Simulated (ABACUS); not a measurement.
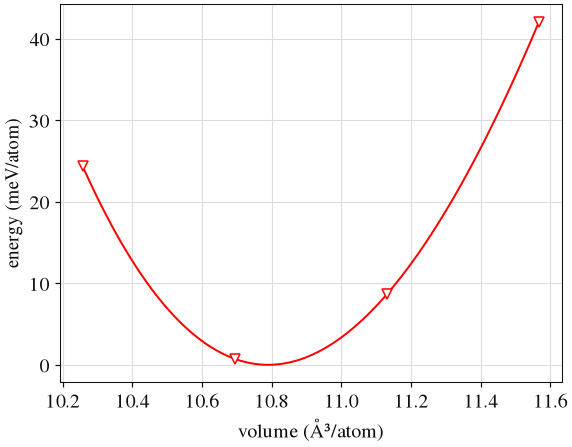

The plot gives the computed energy against volume for HfO₂, space group P4_2/nmc (No. 137).

The given structure:
```xyz
6
Lattice="3.5580 0.0000 0.0000 0.0000 3.5580 0.0000 0.0000 0.0000 5.1719" Properties=species:S:1:pos:R:3 pbc="T T T"
Hf    0.0000    0.0000    0.0000
Hf    1.7790    1.7790    2.5859
O     0.0000    1.7790    1.0199
O     1.7790    0.0000    1.5660
O     1.7790    0.0000    4.1519
O     0.0000    1.7790    3.6059
```

Calculation (ABACUS 3.10.1): DFT in plane waves or numerical atomic orbitals with pseudopotentials, no spin polarisation; energies at scaled volumes of the given cell, shape and fractions fixed, counted from the fit's minimum, third-order Birch-Murnaghan fit. Level: r2SCAN.

- k mesh: 5×5×3
- occupations: Fermi–Dirac
- smearing width: 0.05 eV
- potentials: SG15 ONCV 1.2 PBE
- wave cutoff: 1320 eV
- density cutoff: 5279 eV
- program settings: basis pw

From this curve and the settings, what does the calculation give for the pressure at the same points?

The pressure falls from 15.23 GPa at volume 10.26 Å³/atom to −16.39 GPa at 11.57 Å³/atom, and changes sign near 10.79 Å³/atom.

```
volume (Å³/atom)  pressure (GPa)
           10.26           15.23
           10.69            2.38
           11.13           -7.99
           11.57          -16.39
```

Keep in mind: shape and atomic fractions are frozen while scaling, which makes layered, chain and framework solids too stiff.

Timing: 4 of the runs behind this (r2SCAN equation of state; inputs of 6 atoms) needed 84 s to 1.7 min of wall time each, on 4 MPI ranks of Intel Xeon Platinum 8375C (Ice Lake). The hosts were shared, so the times are rough.
